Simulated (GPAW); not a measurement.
# Near-edge structure at the P K edge of NbPS (Immm), part 2 of 2

What does one-electron theory with a core hole give for the P K edge of NbPS (Immm)?

GPAW 26.7.0; X-ray absorption from dipole matrix elements to empty bands, plane-wave PAW LDA.

So far. Step 2 (Ground state of the crystal): The mesh shows no gap, so the system is treated as a metal and the core electron is put at the Fermi level (neutral cell).

## (4) Spectrum with XCH, P atom 5

The holes are 6.6 Å apart. In GPAW the data set carries the hole's charge, so charge=0 means a charged cell and charge=-1 a neutral one. The excited electron is kept in the cell, where it fills the lowest empty states and screens the hole. After the field has converged, empty bands are computed with the density fixed and the dipole matrix elements are summed.

The absorber has 1 P at 2.22 Å, 1 P at 2.50 Å and 4 Nb at 2.58 Å (6-fold, site symmetry m2m).

File xas.py:

```python
import numpy as np
from ase import Atoms
from ase.parallel import parprint, paropen
from gpaw import GPAW, PW, FermiDirac, Mixer, MixerDif, setup_paths
from gpaw.test import gen
setup_paths.insert(0, '.')
gen('P', name='fch1s', xcname='LDA', corehole=(1, 0, 1), write_xml=True)
from gpaw.mpi import world
world.barrier()

atoms = Atoms('Nb8S8P8',
    cell=[[1.719, 2.3625, 5.94],
     [-6.876, 0, 0],
     [-1.719, -7.0875, 5.94]],
    scaled_positions=[[0.4348, 0.1558, 0.8116],
     [0.9348, 0.4058, 0.3116],
     [0.4348, 0.6558, 0.8116],
     [0.9348, 0.9058, 0.3116],
     [0.5652, 0.8442, 0.1884],
     [0.0652, 0.0942, 0.6884],
     [0.5652, 0.3442, 0.1884],
     [0.0652, 0.5942, 0.6884],
     [0.318, 0.053, 0.106],
     [0.818, 0.303, 0.606],
     [0.318, 0.553, 0.106],
     [0.818, 0.803, 0.606],
     [0.182, 0.197, 0.394],
     [0.682, 0.447, 0.894],
     [0.182, 0.697, 0.394],
     [0.682, 0.947, 0.894],
     [0.8825, 0.19125, 0.1175],
     [0.3825, 0.44125, 0.6175],
     [0.8825, 0.69125, 0.1175],
     [0.3825, 0.94125, 0.6175],
     [0.1175, 0.80875, 0.8825],
     [0.6175, 0.05875, 0.3825],
     [0.1175, 0.30875, 0.8825],
     [0.6175, 0.55875, 0.3825]],
    pbc=True)
atoms.calc = calc = GPAW(legacy_gpaw=True, mode=PW(430), xc='LDA', setups={16: 'fch1s'},
    kpts={'size': (3, 3, 2), 'gamma': True}, occupations=FermiDirac(0.1),
    charge=-1, mixer=Mixer(0.1, 5, 50), maxiter=150,
    convergence={'density': 0.0001}, txt='scf.txt')
energy = atoms.get_potential_energy() + calc.get_reference_energy()
ef = calc.get_fermi_level()
out = dict(energy=energy, fermi=ef, forces=atoms.get_forces().tolist())
parprint(f'all-electron energy {energy:.4f} eV, Fermi level {ef:.4f} eV')
ev = np.array([[calc.get_eigenvalues(k, s) for k in range(len(calc.get_ibz_k_points()))] for s in range(calc.get_number_of_spins())])
out['homo'], out['lumo'], out['counts'] = ev[ev < ef].max(), ev[ev > ef].min(), sorted(set((ev < ef).sum((0, 2)).tolist()))
out['filled'] = (ev[:, 0] < ef).sum(1).tolist()

from ase.units import Ha
from gpaw.xas import dipole_matrix_elements
nb = int(calc.get_number_of_electrons() / 2) + 272
top, nb = nb, nb + 8 + nb // 12
nscf = calc.fixed_density(kpts={'size': (4, 3, 3), 'gamma': True}, nbands=nb,
    convergence={'bands': top, 'eigenstates': 1e-5}, maxiter=60, txt='nscf.txt')
cell = atoms.cell.array
ops = [cell.T @ U.T @ np.linalg.inv(cell.T) for U in nscf.wfs.kd.symmetry.op_scc]
E = np.arange(-6, 34, 0.1)
fwhm = np.interp(E, [4, 25], [0.9, 3.5])
Y, X, zero, highest = 0, 0, 1e9, 1e9
for spin in range(nscf.get_number_of_spins()):
    wfs = nscf.wfs
    A = dipole_matrix_elements(wfs.setups[16])
    eps = np.zeros((wfs.kd.nibzkpts, nb))
    d = np.zeros((3, A.shape[1], wfs.kd.nibzkpts, nb), complex)
    for kpt in wfs.kpt_u:
        if kpt.s == spin and 16 in kpt.P_ani:
            eps[kpt.k] = kpt.eps_n * Ha
            d[:, :, kpt.k] = (kpt.weight * wfs.nspins / 2) ** 0.5 * np.inner(A, kpt.P_ani[16])
    world.sum(eps)
    world.sum(d)
    T = np.einsum('amkn,bmkn->abkn', d, d.conj()).real
    T = sum(np.einsum('ai,ijkn,bj->abkn', R, T, R) for R in ops) / len(ops)
    empty = eps > ef
    zero, highest = min(zero, eps[empty].min()), min(highest, eps[:, top - 1].min())
    lines = [(eps, T, empty)] if spin == 0 else lines + [(eps, T, empty)]
for eps, T, empty in lines:
    f = np.einsum('aakn->akn', T).reshape(3, -1)
    x = eps.ravel() - zero
    w = np.interp(x, E, fwhm) / 2.35482
    g = np.exp(-0.5 * ((E[:, None] - x) / w) ** 2) / (w * (2 * np.pi) ** 0.5)
    Y = Y + (f * empty.ravel()) @ g.T
    X = X + (f * ~empty.ravel()) @ g.T
out.update(E=E.round(2).tolist(), xas=Y.tolist(), xes=X.tolist(), zero=zero, valid=highest - zero, nk=len(eps), nb=nb)
for i in range(0, len(E), 10):
    parprint(f'{E[i]:7.2f}', *(f'{v:10.3e}' for v in Y[:, i]))
import json
with paropen('out.json', 'w') as f:
    json.dump(out, f)
```

On the command line:

```console
> OMP_NUM_THREADS=1 mpirun -n 4 gpaw python xas.py
```

Numbers of over 12 decimals in the logs are rounded to 6 here.

What it wrote:

```text
Input parameters:
  charge: -1
  convergence: {density: 0.0001}
  kpts: {gamma: True,
         size: (3, 3, 2)}
  maxiter: 150
  mixer: {backend: pulay,
          beta: 0.1,
          method: separate,
          nmaxold: 5,
          weight: 50}
  mode: {ecut: 430.0,
         name: pw}
  occupations: {fixmagmom: False,
                name: fermi-dirac,
                width: 0.1}
  setups: {16: fch1s}

Initialize ...

[... PAW data sets ...]

Reference energy: -988984.197325  # eV

Spin-paired calculation

[... convergence settings ...]
Symmetries present (total): 1
  [... symmetry matrices ...]

18 k-points: 3 x 3 x 2 Monkhorst-Pack grid + [0.000000,0.000000,1/4]
10 k-points in the irreducible part of the Brillouin zone
       k-points in crystal coordinates                weights
   0:     0.00000000    0.00000000    0.00000000          1/18
   1:     0.00000000    0.00000000    0.50000000          1/18
   2:     0.00000000    0.33333333    0.00000000          2/18
   3:     0.00000000    0.33333333    0.50000000          2/18
   4:     0.33333333   -0.33333333    0.00000000          2/18
   5:     0.33333333   -0.33333333    0.50000000          2/18
   6:     0.33333333    0.00000000    0.00000000          2/18
   7:     0.33333333    0.00000000    0.50000000          2/18
   8:     0.33333333    0.33333333    0.00000000          2/18
   9:     0.33333333    0.33333333    0.50000000          2/18

Wave functions: Plane wave expansion
  Cutoff energy: 430.000 eV
  Number of coefficients (min, max): 7793, 7840
  Pulay-stress correction: 0.000000 eV/Ang^3 (de/decut=0.000000)
  Using FFTW library
  Wavefunction extrapolation:
    Improved wavefunction reuse through dual PAW basis

Occupation numbers: Fermi-Dirac:
  width: 0.1000  # eV

Eigensolver
   Davidson(niter=2)

Densities:
  Coarse grid: 32*35*45 grid
  Fine grid: 64*70*90 grid
  Total Charge: 0.000000

Density mixing:
  Method: separate
  Backend: pulay
  Linear mixing parameter: 0.1
  old densities: 5
  Width of damping distribution: 1.1
  Damping of long wavelength oscillations: 50

[... Hamiltonian set-up ...]
Number of atoms: 24
Number of atomic orbitals: 168
Number of bands in calculation: 120
Number of valence electrons: 193
Bands to converge: occupied

... initialized

Initializing position-dependent things.

Density initialized from atomic densities
Creating initial wave functions:
  120 bands from LCAO basis set

        S     SNbS    S Nb
                    P        P
                   P       P
            Nb Nb    Nb Nb
         P       P
       P        P
            NbS    S Nb     S

Atomic positions and initial magnetic moments

Positions:
   0 Nb    -1.719000   -4.725000    7.403616    ( 0.0000,  0.0000,  0.0000)
   1 Nb    -1.719000   -0.000000    7.403616    ( 0.0000,  0.0000,  0.0000)
   2 Nb    -5.157000   -4.725000    7.403616    ( 0.0000,  0.0000,  0.0000)
   3 Nb    -5.157000   -0.000000    7.403616    ( 0.0000,  0.0000,  0.0000)
   4 Nb    -5.157000   -0.000000    4.476384    ( 0.0000,  0.0000,  0.0000)
   5 Nb    -1.719000   -4.725000    4.476384    ( 0.0000,  0.0000,  0.0000)
   6 Nb    -1.719000   -0.000000    4.476384    ( 0.0000,  0.0000,  0.0000)
[...]
21 P      0.000000   -1.252125    5.940000    ( 0.0000,  0.0000,  0.0000)
  22 P     -3.438000   -5.977125    5.940000    ( 0.0000,  0.0000,  0.0000)
  23 P     -3.438000   -1.252125    5.940000    ( 0.0000,  0.0000,  0.0000)

Unit cell:
           periodic     x           y           z      points  spacing
  1. axis:    yes    1.719000    2.362500    5.940000    32     0.1897
  2. axis:    yes   -6.876000    0.000000    0.000000    35     0.1829
  3. axis:    yes   -1.719000   -7.087500    5.940000    45     0.1951

  Lengths:   6.619665   6.876000   9.405914
  Angles:   79.469590  75.504981 105.051123

Effective grid spacing dv^(1/3) = 0.1971

iter:   1  -232.200424
iter:   2  -218.829511   -0.55  -1.00
iter:   3  -211.914493   -0.47  -1.11
iter:   4  -211.250058   -1.11  -1.27
iter:   5  -210.764561   -1.55  -1.36
iter:   6  -211.016317   -1.87  -1.55
iter:   7  -210.583847   -1.98  -1.71
iter:   8  -210.562633   -2.70  -2.01
iter:   9  -210.548727c  -2.83  -2.18
iter:  10  -210.535504c  -3.76  -2.47
iter:  11  -210.532519c  -3.78  -2.69
iter:  12  -210.532839c  -4.91  -3.02
iter:  13  -210.532690c  -4.66  -3.09
iter:  14  -210.532130c  -5.30  -3.36
iter:  15  -210.532070c  -6.19  -3.65
iter:  16  -210.532024c  -6.00  -3.74
iter:  17  -210.531998c  -6.80  -3.93
iter:  18  -210.531982c  -6.81  -4.01c
iter:  19  -210.531973c  -7.17  -4.15c
iter:  20  -210.531973c  -7.77c -4.30c

Converged after 20 iterations.

Dipole moment: (-0.016537, -0.105262, 0.248059) |e|*Ang

Energy contributions relative to reference atoms: (reference = -988984.197325)

Kinetic:        +90.813552
Potential:     -125.093917
External:        +0.000000
XC:            -175.094056
Entropy (-ST):   -0.457659
Local:           -0.928722
SIC:             +0.000000
--------------------------
Free energy:   -210.760803
Extrapolated:  -210.531973

Showing only first 2 kpts
 Kpt  Band  Eigenvalues  Occupancy
  0    94      9.86604    1.96173
  0    95     10.16352    1.44711
  0    96     10.24517    1.07268
  0    97     10.29365    0.83200

  1    94      9.84428    1.96910
  1    95     10.27952    0.90140
  1    96     10.29380    0.83128
[...]
Fermi level: 10.25973

No gap
No difference between direct/indirect transitions

Forces in eV/Ang:
  0 Nb   -0.06507    0.00676    0.25025
  1 Nb   -0.08540    0.04245    0.21605
  2 Nb    0.07716   -0.00168    0.23020
  3 Nb    0.08895    0.00950    0.26165
  4 Nb    0.10583    0.03058   -0.22807
  5 Nb   -0.07987    0.01115   -0.25907
  6 Nb   -0.10775    0.02918   -0.22854
[...]
21 P    -0.00355   -0.07715   -0.01909
 22 P    -0.01153    1.26263   -0.01312
 23 P    -0.00085    0.58409   -0.02124
Scalar-relativistic atomic LDA calculation for P (Phosphorus, Z=15)
Core hole in 1s state (1s occupation: 1.0)
450 radial gridpoints.
|------------------------------------------------|
|------------------------------------------------|
[... the atom generator's iteration count ...]

Energy contributions:
-------------------------
Kinetic:     +261.768075
XC:           -17.966184
Potential:   -505.274962
-------------------------
Total:       -261.473071

state      eigenvalue         ekin         rmax
-----------------------------------------------
1s^1.0 :   -82.316117   109.824186        0.067
2s^2.0 :    -7.841975    17.549438        0.402
2p^6.0 :    -6.203561    17.373857        0.327
3s^2.0 :    -0.984498     2.880452        1.418
3p^3.0 :    -0.625684     2.280322        1.541
-----------------------------------------------
(units: Bohr and Hartree)

Generating PAW setup
Kinetic energy of the core from tauc = 249.749155
Cutoffs:
rc(s)=1.800
rc(p)=1.800
rc(d)=1.800
rc(vbar)=1.620
rc(comp)=1.800
rc(nct)=1.800

Kinetic energy of the core states: 249.166204
Charge: 1.0
Core electrons: 9.0
Valence electrons: 5.0
Pseudo-core charge: 0.082129
Shape function alpha=3.086
Pseudo-electron charge 5.474914
state    eigenvalue         norm
--------------------------------
3s(2) :    -0.984498     1.193424
*s    :     0.015502
3p(3) :    -0.625684     1.001979
*p    :     0.374316
*d    :     0.000000
--------------------------------

Diagonalizing with gridspacing h=0.050

state   all-electron     PAW
-------------------------------
3s:      -0.984498    -0.984928
3p:      -0.625684    -0.626173
*d:                   -0.152187
*f:                   -0.017358
-------------------------------
all-electron energy -989194.7293 eV, Fermi level 10.2597 eV
[...]
31.00  2.875e-06  2.430e-06  3.323e-06
  32.00  2.792e-06  2.275e-06  3.116e-06
  33.00  2.864e-06  2.299e-06  3.020e-06
```

Run time: 14 min. Hardware: 4 MPI ranks of Arm Neoverse V2, shared host; peak memory 0.86 GiB.

The P K spectrum, P atom 5, excited-electron core hole (neutral cell) (energy from the lowest empty level; intensity scaled to a mean of 1 over the first 20 eV; polarised curves are means over the symmetry-equivalent atoms):

```csv
E (eV),isotropic,ε ∥ x,ε ∥ y,ε ∥ z
-2.0,0.00,0.00,0.00,0.00
-0.5,0.12,0.07,0.22,0.09
1.0,0.98,0.71,1.21,1.02
2.5,1.91,1.99,1.93,1.80
4.0,1.90,1.79,2.62,1.29
5.5,0.73,0.58,1.27,0.34
7.0,0.98,0.66,1.75,0.54
8.5,0.88,0.84,0.85,0.96
10.0,0.99,1.22,0.51,1.24
11.5,0.86,1.02,0.49,1.07
13.0,0.73,0.86,0.46,0.86
14.5,0.71,0.74,0.67,0.71
16.0,0.76,0.77,0.86,0.65
17.5,0.82,0.69,1.07,0.69
19.0,0.89,0.73,1.12,0.83
20.5,0.83,0.73,0.91,0.84
22.0,0.76,0.74,0.77,0.78
23.5,0.74,0.73,0.73,0.75
25.0,0.74,0.78,0.68,0.75
26.5,0.77,0.89,0.65,0.78
28.0,0.82,0.92,0.69,0.84
29.5,0.80,0.82,0.69,0.89
31.0,0.72,0.72,0.61,0.83
```

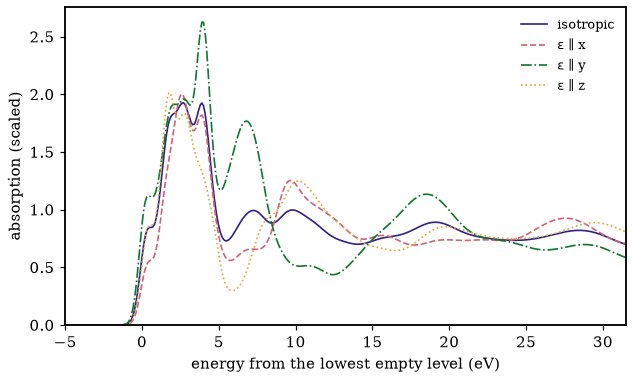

The P K edge, P atom 5, excited-electron core hole (neutral cell): main maxima at 2.7, 3.9 and 9.8 eV.

Main maxima below 24 eV (height): 2.7 eV (1.93), 3.9 eV (1.92), 7.3 eV (0.99), 9.8 eV (1.00) and 19.1 eV (0.89). A K edge sees empty p states on the absorber.

The total-energy difference is 2147.25 eV. One term is added: -15.84 eV, since the hole is spin-paired here and a spin-polarised one costs that much less in the free atom (computed apart). The photon energy is then 2131.41 eV. The functional leaves an error in such absolute values: in the free atom LDA prices this hole 8.5 eV below PBE (computed apart), and PBE is itself good to a few eV.

## (5) Summary of results

| Property | Result |
| --- | --- |
| absorber and edge | P K, atom 5 of the ground-state input (counted from 1) |
| surroundings | 1 P at 2.22 Å, 1 P at 2.50 Å and 4 Nb at 2.58 Å (6-fold, site symmetry m2m) |
| highest intensity below 16 eV | 2.7 eV above the zero, height 1.93 |
| photon energy of the zero, with the added terms | 2131.4 eV (raw 2147.2 eV; LDA puts this hole about 8 eV below PBE, itself good to a few eV) |

The P K edge of atom 5, with 1 P at 2.22 Å, 1 P at 2.50 Å and 4 Nb at 2.58 Å (6-fold, site symmetry m2m), has its highest intensity of the first 16 eV at 2.7 eV above the zero, near 2134 eV in photon energy (LDA puts this hole about 8 eV below PBE, itself good to a few eV), 1.9 times the mean level of the first 20 eV (Gaussian full width 0.9 eV up to 4 eV, rising linearly to 3.5 eV at 25 eV). At the P K edge of atom 5 polarisation matters most near 6.5 eV, where the curves differ by 1.4 on this scale. The unit cell's mesh shows no gap over 0.35 eV. That is right for a metallic compound; for a small-gap or correlated insulator it would be the fault of the functional or of the assumed magnetic order, and the hole would be screened too well. The mesh is coarse (0.33 Å⁻¹ between points), so small maxima may be mesh ripples. Lifetime broadening is put in by hand, and intensities beyond about 20 eV depend on it and on the partial waves; weight that the partial waves miss at high energy is lost. The structure is a published determination, not relaxed.

[Banner, clock and machine lines of the logs are left out without a mark of their own.]

[Logs are printed without paths, hosts, clocks, repeated set-up lines and the standing remarks that a program may print on its own settings, such as how far it seeks lower states.]

[Hosts, paths, dates, database ids (printed as entryN), source tags and the programs' standing remarks are cut or masked in the printed files.]

[Lists of maxima count a maximum above −3 eV only where it reaches 4 % of the highest in the window and stands out from its surroundings by 2 % of it (1.5 % where it reaches 55 %); shoulders and weaker maxima are passed over, and of the rest the first, up to two pre-edge ones and the few strongest are named.]
